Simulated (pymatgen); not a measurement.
# GaSb seen with X-rays and with neutrons

GaSb, hexagonal, space group P6₃mc (No. 186); a = 4.321 Å and c = 7.133 Å (computed by DFT). The two patterns below are simulations from the same structure, for Co Kα radiation (1.7903 Å) and neutrons of 1 Å (without magnetic scattering). The axis d doesn’t depend on the wavelength, so lines of the same planes stand at the same place.

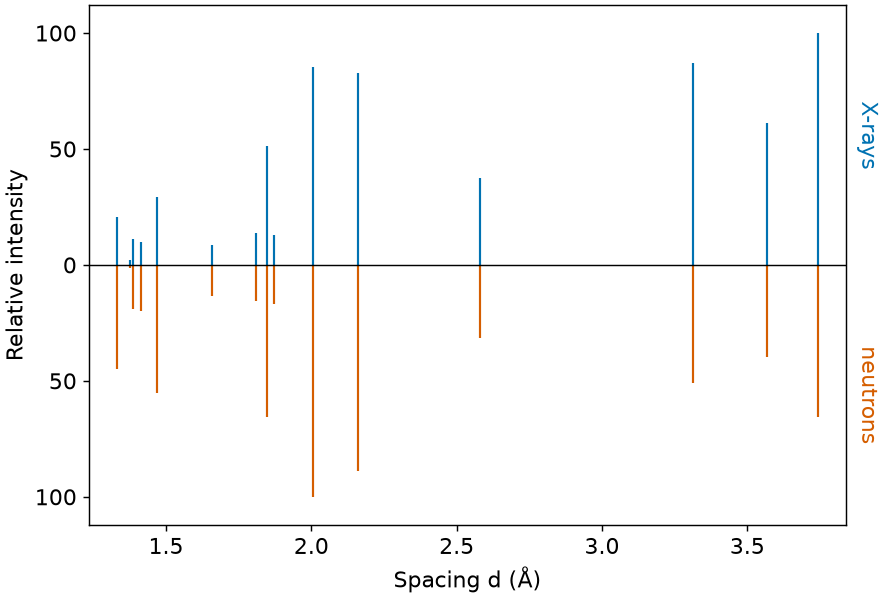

In the range that both cover, (100) (d = 3.742 Å) is the strongest line with X-rays and (103) (d = 2.007 Å) with neutrons. (203) goes from 29 % with X-rays to 55 % with neutrons. (101) goes from 87 % with X-rays to 51 % with neutrons. X-rays scatter from electrons, so Sb with 51 of them outweighs Ga with 31, and the atoms' scattering falls off towards small d. Neutrons scatter from nuclei, without such a fall-off, and with scattering lengths that have nothing to do with the number of electrons: 5.6 fm for Sb and 7.3 fm for Ga. The X-ray pattern was computed with a B factor of 0.5 Å², the neutron pattern with the atoms at rest. Both patterns are scaled to their strongest line in the range shown; lines under about 1 % are missing. GaSb normally takes another structure (F4̄3m).

Wall times of the underlying runs (pymatgen, GaSb), all on 1 thread of Arm Neoverse V1, shared host:

| run | wall time |
| --- | --- |
| X-ray powder pattern | 1.4 s |
| neutron powder pattern | 1.4 s |
